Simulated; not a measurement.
Single-point calculation, with input and output: Cu$_{6}$O (part 1 of 3)

The run: single-point calculation of Cu$_{6}$O (slab, 14 atoms in the cell). Method and program: DFT PBE, scalar-relativistic, plane waves, PAW, PAW set soft_1, spin-polarised.

The structure derives from an entry of the Crystallography Open Database. Figures and captions count atoms from 1; the log counts them from 0 in places.

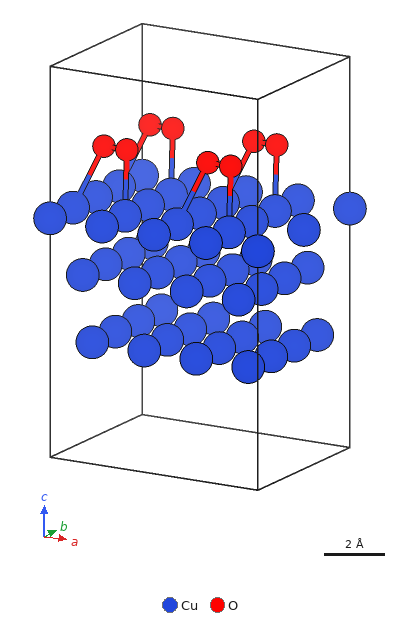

Figure 1. The input geometry (ball-and-stick view of the 2 × 2 repeat of the cell, with the vacuum cut short, seen slightly off an axis). An atom can appear more than once, as a periodic image.

## Key numbers

- outcome: converged
- electrons treated: 240
- free energy: −80627.5132 eV
- work function, top face: 4.86 eV
- work function, bottom face: 4.91 eV
- Fermi energy: 1.508 eV
- gap on the k-point mesh: none (metallic)
- net moment of the cell: 1.41 μB
- integrated absolute moment: 1.73 μB
- work function (upper face): 4.86 eV
- largest force (length of the vector): 11.623 eV/Å
- hardware: 8 threads of Arm Neoverse N1, 98 GiB of memory available, shared host
- wall time: 2 min (CPU time 15 min)
- peak memory: 3.4 GiB

## Remarks

Warnings of the run: the exchange-correlation potential is rough where the density is thin.

## Input file
```yaml
crystal:
  lattice:
    - [5.1319544654, 0.0, 0.0]
    - [-2.5659772327, 4.4444029381, 0.0]
    - [0.0, 0.0, 22.1215698885]
  atoms:
    - { symbol: Cu, position: [0.3333333333, 0.1666666667, 0.1808189934] }
    - { symbol: Cu, position: [0.3333333333, 0.6666666667, 0.1808189934] }
    - { symbol: Cu, position: [0.8333333333, 0.1666666667, 0.1808189934] }
    - { symbol: Cu, position: [0.8333333333, 0.6666666667, 0.1808189934] }
    - { symbol: Cu, position: [0.1666666667, 0.3333333333, 0.27397183] }
    - { symbol: Cu, position: [0.1666666667, 0.8333333333, 0.27397183] }
    - { symbol: Cu, position: [0.6666666667, 0.3333333333, 0.27397183] }
    - { symbol: Cu, position: [0.6666666667, 0.8333333333, 0.27397183] }
    - { symbol: Cu, position: [0.0, 0.0, 0.367133523] }
    - { symbol: Cu, position: [0.0, 0.5, 0.367133523] }
    - { symbol: Cu, position: [0.5, 0.0, 0.367133523] }
    - { symbol: Cu, position: [0.5, 0.5, 0.367133523] }
    - { symbol: O, position: [0.2232388257, 0.6666666667, 0.4611593996], spin: 1.0 }
    - { symbol: O, position: [0.443427841, 0.6666666667, 0.4611593996], spin: 1.0 }
basis:
  ecutwfc: 420
kpoints:
  mp_grid: { grid: [6, 6, 1] }
hamiltonian:
  xc: pbe
  pseudopotentials: { kind: paw, paw: { folder: soft_1 } }
scf:
  occupations: { method: gaussian, width: 0.1 }
output:
  forces: true
  eigenvalues: true
  populations: true
  write_density: true
  write_potential: true
  elf: true
  volumetric_format: npy
magnetization:
  spin_polarized: true
efield:
  axis: 3
  dipole_correction: true
  ramp_width: 0.04
```

Command:
```bash
dft run input.yaml --threads 8 --pin off --max-ram 22528MiB --backend cpu --events-out ev --progress --plain --runs-dir out
```

## Log
```
Engine: dft, aarch64-unknown-linux-gnu
Pseudopotentials: kind: paw
Pseudopotential: Cu, paw, valence charge 19, recommended cutoff 420 eV (normal), [file]
Pseudopotential: O, paw, valence charge 6, recommended cutoff 420 eV (normal), [file]
Functional definition: PBE
  parameter kappa = 0.804
  parameter beta = 0.06672455060314922
  exchange = pbe_x(kappa = kappa, mu = beta*pi^2/3)
  correlation = pbe_c(beta = beta)
Crystal: 14 atoms, lattice volume = 504.559 Å³
Basis set: ecut = 420 eV, 9907 PW (Γ), exchange–correlation on 72×72×300 points (8 copies of the dense FFT grid, shifted against one another)
Bands: 146, of which v1, the nominal top of the filled ones, is band 120 counted from 1 (119 counted from 0)
Symmetry: 2 space group operations
k-points: 13 of 36 (time reversal used)
Non-local potential: Cu, projectors of the file, l = 0: 3, l = 1: 2, l = 2: 3, l = 3: 1
Non-local potential: O, projectors of the file, l = 0: 2, l = 1: 2, l = 2: 1
PAW form: soft (Blöchl's): semilocal exchange-correlation on the pseudo side does not see the compensation charge
PAW one-centre angular grid: Cu, 590 points (default); XC on 64 Gauss nodes
PAW one-centre angular grid: O, 110 points (default); XC on 64 Gauss nodes
Initial density: superposition of atomic densities (neutral atoms: chi_scale 0, normalization atom)
Starting moments: Σ|m| = 2 μB on 2 of 14 sites
Initial wavefunctions: pseudopotential atomic-orbital guess
Functional: x = pbe(κ = 0.804, μ = 0.2195149727645171), c = pbe(β = 0.06672455060314922)
SCF iter   1: F=—  HF=-80638.840368 eV  |F-HF|=—  |Δ(HF+E_count)|=         —  Δρ=8.45e-2 (↑7.39e-2 ↓8.45e-2)  dr2=9.30e1  dr2_m=1.63e0  M=0.197 μB ∫|m|=0.351 μB  β_m=0.30  ethr=3.10e-3  p=0.000 e·Å  D=9.25e-6 V/Å  ΔV_dip=-0.00 eV  dr2_dipole=5.96e0  V_vac-E_F(+/−)=4.56/4.56 eV  ⟨swp⟩=8.5  Hψ=17250  notcnv=0  defer=133
efield: sawtooth ramp at fractional position 0.8010 (placed from the atoms, in the widest stretch of the axis that holds none; the zero of the levels goes with the place), width 0.0400; the density the first Hamiltonian is built on has a dipole p = 0.000 e·Å; the dipole correction subtracts the counter field D = 9.25e-6 V/Å, which shifts the + side's vacuum level by -0.00 eV against the − side's; the planar-averaged density in the ramp window peaks in size at 4.8e-5 e/Å³
preconditioner: auto → LDOS  [metal: Δε(μ)=0.021 eV  Ē_g=8.199 eV  σ=0.100 eV  W_gap=0.12  n_scr=94 (ndim 8)  ℏωp=19.8 eV  f_vac=0.632  D(μ)=7.29/eV (n_scr^D=40)]
spin=Collinear: LDOS preconditioning applied to the charge; magnetization (m = ρ↑ − ρ↓) channel mixes plain (no charge-response kernel on spin).
SCF iter   2: F=—  HF=-80628.460843 eV  |F-HF|=—  |Δ(HF+E_count)|=    1.04e1  Δρ=2.67e-2 (↑1.42e-2 ↓2.67e-2)  dr2=1.69e1  dr2_m=4.80e-1  M=0.522 μB ∫|m|=0.598 μB  β_m=0.30  ethr=3.10e-3  p=-0.067 e·Å  D=-2.39e-2 V/Å  ΔV_dip=0.53 eV  dr2_dipole=3.10e0  V_vac-E_F(+/−)=5.07/4.54 eV  ⟨swp⟩=3.0  Hψ=7859  notcnv=0  defer=486  κ⁻¹=1.0e0(r=1)
SCF iter   3: F=—  HF=-80627.770652 eV  |F-HF|=—  |Δ(HF+E_count)|=   6.90e-1  Δρ=2.12e-2 (↑1.75e-2 ↓2.12e-2)  dr2=1.10e1  dr2_m=1.34e-1  M=0.697 μB ∫|m|=0.776 μB  β_m=0.30  ethr=3.10e-3  p=-0.081 e·Å  D=-2.90e-2 V/Å  ΔV_dip=0.64 eV  dr2_dipole=1.30e0  V_vac-E_F(+/−)=5.05/4.41 eV  ⟨swp⟩=2.0  Hψ=6094  notcnv=0  defer=474  κ⁻¹=4.4e-2(r=2)
SCF iter   4: F=—  HF=-80627.440062 eV  |F-HF|=—  |Δ(HF+E_count)|=   3.31e-1  Δρ=1.50e-2 (↑9.02e-3 ↓1.50e-2)  dr2=7.62e0  dr2_m=1.06e-1  M=0.992 μB ∫|m|=1.240 μB  β_m=1.00  ethr=3.10e-3  p=-0.126 e·Å  D=-4.51e-2 V/Å  ΔV_dip=1.00 eV  dr2_dipole=2.58e0  V_vac-E_F(+/−)=5.23/4.24 eV  ⟨swp⟩=2.0  Hψ=5370  notcnv=0  defer=474  κ⁻¹=4.6e-3(r=3)
SCF iter   5: F=—  HF=-80627.382516 eV  |F-HF|=—  |Δ(HF+E_count)|=   5.75e-2  Δρ=6.09e-3 (↑4.57e-3 ↓6.09e-3)  dr2=4.50e-1  dr2_m=7.09e-2  M=1.295 μB ∫|m|=1.536 μB  β_m=1.00  ethr=3.10e-3  p=-0.086 e·Å  D=-3.09e-2 V/Å  ΔV_dip=0.68 eV  dr2_dipole=1.24e-1  V_vac-E_F(+/−)=5.08/4.40 eV  ⟨swp⟩=1.8  Hψ=4463  notcnv=0  defer=472  κ⁻¹=2.5e-4(r=4)
SCF iter   6: F=—  HF=-80627.462529 eV  |F-HF|=—  |Δ(HF+E_count)|=   8.00e-2  Δρ=4.40e-3 (↑4.03e-3 ↓4.40e-3)  dr2=5.03e-1  dr2_m=2.22e-3  M=1.279 μB ∫|m|=1.523 μB  β_m=1.00  ethr=1.88e-4  p=-0.045 e·Å  D=-1.63e-2 V/Å  ΔV_dip=0.36 eV  dr2_dipole=2.44e-3  V_vac-E_F(+/−)=4.94/4.58 eV  ⟨swp⟩=2.1  Hψ=6018  notcnv=0  defer=466  κ⁻¹=1.5e-4(r=5)
SCF iter   7: F=—  HF=-80627.514263 eV  |F-HF|=—  |Δ(HF+E_count)|=   5.17e-2  Δρ=4.97e-3 (↑3.16e-3 ↓4.97e-3)  dr2=1.07e0  dr2_m=4.78e-3  M=1.196 μB ∫|m|=1.419 μB  β_m=1.20  ethr=1.88e-4  p=0.008 e·Å  D=2.78e-3 V/Å  ΔV_dip=-0.06 eV  dr2_dipole=2.31e-1  V_vac-E_F(+/−)=4.79/4.85 eV  ⟨swp⟩=2.0  Hψ=4380  notcnv=0  defer=466
Mixer restart at iter 7: flushing history
spin-set hold released at iteration 7 (site moments contracting): the magnetisation degrees of freedom join the quasi-Newton model from the next iteration; the mixer history was flushed
SCF iter   8: F=—  HF=-80627.510485 eV  |F-HF|=—  |Δ(HF+E_count)|=   3.78e-3  Δρ=3.54e-3 (↑3.54e-3 ↓2.63e-3)  dr2=6.11e-1  dr2_m=1.27e-3  M=1.223 μB ∫|m|=1.454 μB  β_m=0.43  ethr=1.88e-4  p=0.001 e·Å  D=2.87e-4 V/Å  ΔV_dip=-0.01 eV  dr2_dipole=1.24e-1  V_vac-E_F(+/−)=4.85/4.86 eV  ⟨swp⟩=1.3  Hψ=3537  notcnv=0  defer=466
density mixer auto → msr1: a metal under ldos (density of states about μ 0.88 of a free-electron gas's, 94 screened modes)
SCF iter   9: F=—  HF=-80627.487344 eV  |F-HF|=—  |Δ(HF+E_count)|=   2.31e-2  Δρ=2.77e-3 (↑2.77e-3 ↓2.37e-3)  dr2=1.73e-2  dr2_m=2.78e-2  M=1.300 μB ∫|m|=1.568 μB  β_m=0.42  ethr=1.88e-4  p=-0.013 e·Å  D=-4.50e-3 V/Å  ΔV_dip=0.10 eV  dr2_dipole=1.41e-5  V_vac-E_F(+/−)=4.98/4.88 eV  ⟨swp⟩=2.0  Hψ=4902  notcnv=0  defer=466
SCF iter  10: F=—  HF=-80627.504704 eV  |F-HF|=—  |Δ(HF+E_count)|=   1.74e-2  Δρ=1.87e-3 (↑1.67e-3 ↓1.87e-3)  dr2=1.13e-2  dr2_m=1.22e-2  M=1.355 μB ∫|m|=1.635 μB  β_m=0.58  ethr=7.19e-6  p=-0.009 e·Å  D=-3.12e-3 V/Å  ΔV_dip=0.07 eV  dr2_dipole=1.67e-3  V_vac-E_F(+/−)=4.96/4.89 eV  ⟨swp⟩=2.0  Hψ=5816  notcnv=0  defer=462
SCF iter  11: F=—  HF=-80627.513136 eV  |F-HF|=—  |Δ(HF+E_count)|=   8.43e-3  Δρ=9.95e-4 (↑8.27e-4 ↓9.95e-4)  dr2=1.46e-2  dr2_m=7.87e-4  M=1.403 μB ∫|m|=1.698 μB  β_m=0.50  ethr=4.70e-6  p=-0.001 e·Å  D=-4.36e-4 V/Å  ΔV_dip=0.01 eV  dr2_dipole=2.64e-3  V_vac-E_F(+/−)=4.90/4.89 eV  ⟨swp⟩=2.6  Hψ=6307  notcnv=0  defer=462
SCF iter  12: F=—  HF=-80627.512407 eV  |F-HF|=—  |Δ(HF+E_count)|=   7.29e-4  Δρ=4.42e-4 (↑4.42e-4 ↓4.04e-4)  dr2=5.22e-3  dr2_m=2.26e-4  M=1.416 μB ∫|m|=1.715 μB  β_m=0.61  ethr=4.70e-6  p=0.003 e·Å  D=9.10e-4 V/Å  ΔV_dip=-0.02 eV  dr2_dipole=1.42e-3  V_vac-E_F(+/−)=4.88/4.90 eV  ⟨swp⟩=2.0  Hψ=5234  notcnv=0  defer=462
SCF iter  13: F=—  HF=-80627.513349 eV  |F-HF|=—  |Δ(HF+E_count)|=   9.42e-4  Δρ=2.50e-4 (↑2.50e-4 ↓2.36e-4)  dr2=1.51e-3  dr2_m=2.13e-5  M=1.411 μB ∫|m|=1.711 μB  β_m=0.56  ethr=2.18e-6  p=0.005 e·Å  D=1.84e-3 V/Å  ΔV_dip=-0.04 eV  dr2_dipole=3.93e-5  V_vac-E_F(+/−)=4.86/4.91 eV  ⟨swp⟩=2.0  Hψ=5133  notcnv=0  defer=460
SCF iter  14: F=—  HF=-80627.513361 eV  |F-HF|=—  |Δ(HF+E_count)|=   1.22e-5  Δρ=1.96e-4 (↑1.66e-4 ↓1.96e-4)  dr2=7.26e-4  dr2_m=5.59e-6  M=1.413 μB ∫|m|=1.713 μB  β_m=0.47  ethr=6.29e-7  p=0.006 e·Å  D=2.21e-3 V/Å  ΔV_dip=-0.05 eV  dr2_dipole=9.33e-6  V_vac-E_F(+/−)=4.86/4.91 eV  ⟨swp⟩=2.0  Hψ=5156  notcnv=0  defer=460
SCF iter  15: F=—  HF=-80627.513335 eV  |F-HF|=—  |Δ(HF+E_count)|=   2.63e-5  Δρ=5.98e-5 (↑5.15e-5 ↓5.98e-5)  dr2=1.25e-4  dr2_m=2.44e-6  M=1.415 μB ∫|m|=1.715 μB  β_m=0.54  ethr=3.03e-7  p=0.006 e·Å  D=2.26e-3 V/Å  ΔV_dip=-0.05 eV  dr2_dipole=2.87e-6  V_vac-E_F(+/−)=4.86/4.91 eV  ⟨swp⟩=2.0  Hψ=4790  notcnv=0  defer=460
SCF iter  16: F=—  HF=-80627.513365 eV  |F-HF|=—  |Δ(HF+E_count)|=   3.05e-5  Δρ=4.32e-5 (↑4.15e-5 ↓4.32e-5)  dr2=3.16e-5  dr2_m=1.13e-6  M=1.414 μB ∫|m|=1.714 μB  β_m=0.49  ethr=5.21e-8  p=0.006 e·Å  D=2.14e-3 V/Å  ΔV_dip=-0.05 eV  dr2_dipole=2.01e-6  V_vac-E_F(+/−)=4.86/4.91 eV  ⟨swp⟩=2.0  Hψ=5186  notcnv=0  defer=460
SCF iter  17: F=—  HF=-80627.513232 eV  |F-HF|=—  |Δ(HF+E_count)|=   1.34e-4  Δρ=1.91e-5 (↑1.56e-5 ↓1.91e-5)  dr2=2.71e-6  dr2_m=9.69e-7  M=1.414 μB ∫|m|=1.714 μB  β_m=0.55  ethr=1.32e-8  p=0.006 e·Å  D=2.10e-3 V/Å  ΔV_dip=-0.05 eV  dr2_dipole=3.33e-7  V_vac-E_F(+/−)=4.86/4.91 eV  ⟨swp⟩=2.0  Hψ=4762  notcnv=0  defer=460
SCF iter  18: F=—  HF=-80627.513237 eV  |F-HF|=—  |Δ(HF+E_count)|=   4.91e-6  Δρ=6.85e-6 (↑6.55e-6 ↓6.85e-6)  dr2=8.82e-7  dr2_m=7.31e-8  M=1.415 μB ∫|m|=1.715 μB  β_m=0.58  ethr=1.13e-9  p=0.006 e·Å  D=2.11e-3 V/Å  ΔV_dip=-0.05 eV  dr2_dipole=1.66e-7  V_vac-E_F(+/−)=4.86/4.91 eV  ⟨swp⟩=2.4  Hψ=5233  notcnv=0  defer=460
SCF iter  19: F=—  HF=-80627.513237 eV  |F-HF|=—  |Δ(HF+E_count)|=   8.07e-7  Δρ=4.72e-6 (↑4.72e-6 ↓4.31e-6)  dr2=3.26e-7  dr2_m=1.65e-8  M=1.415 μB ∫|m|=1.715 μB  β_m=0.55  ethr=3.68e-10  p=0.006 e·Å  D=2.10e-3 V/Å  ΔV_dip=-0.05 eV  dr2_dipole=3.57e-8  V_vac-E_F(+/−)=4.86/4.91 eV  ⟨swp⟩=2.0  Hψ=5139  notcnv=0  defer=460
SCF iter  20: F=—  HF=-80627.513238 eV  |F-HF|=—  |Δ(HF+E_count)|=   1.99e-7  Δρ=2.38e-6 (↑2.37e-6 ↓2.38e-6)  dr2=8.99e-8  dr2_m=6.54e-9  M=1.415 μB ∫|m|=1.715 μB  β_m=0.54  ethr=4.17e-11  p=0.006 e·Å  D=2.11e-3 V/Å  ΔV_dip=-0.05 eV  dr2_dipole=9.54e-9  V_vac-E_F(+/−)=4.86/4.91 eV  ⟨swp⟩=19.6  Hψ=31528  notcnv=0
iter 21 met the thresholds in force, and the SCF goes on: an eigenvalue changes by 7.48 meV, over its tolerance of 0.50 meV (output.eigenvalues, Limitations)
SCF iter  21: F=-80627.513238 eV  HF=-80627.513238 eV  |F-HF|=3.19e-8  |Δ(HF+E_count)|=   2.70e-7  Δρ=1.52e-6 (↑1.52e-6 ↓1.35e-6)  dr2=3.28e-8  dr2_m=6.23e-10  M=1.415 μB ∫|m|=1.715 μB  β_m=0.45  ethr=3.74e-11  p=0.006 e·Å  D=2.10e-3 V/Å  ΔV_dip=-0.05 eV  dr2_dipole=6.90e-10  V_vac-E_F(+/−)=4.86/4.91 eV  ⟨swp⟩=12.0  Hψ=24316  notcnv=0
SCF iter  22: F=-80627.513238 eV  HF=-80627.513238 eV  |F-HF|=4.83e-8  |Δ(HF+E_count)|=   9.79e-9  Δρ=6.55e-7 (↑5.44e-7 ↓6.55e-7)  dr2=7.36e-9  dr2_m=5.17e-10  M=1.415 μB ∫|m|=1.715 μB  ethr=1.37e-11  p=0.006 e·Å  D=2.10e-3 V/Å  ΔV_dip=-0.05 eV  dr2_dipole=3.75e-13  V_vac-E_F(+/−)=4.86/4.91 eV  ⟨swp⟩=8.0  Hψ=23476  notcnv=0
SCF 1 converged in 22 iterations: F = -80627.513238 eV  dr2 = 7.36e-9
  greatest PAW one-centre occupation: 1.000 electrons in one spin orbital (limit 2), on the Cu atom at site 10 (counted from 0), in its partial waves of l = 0
```
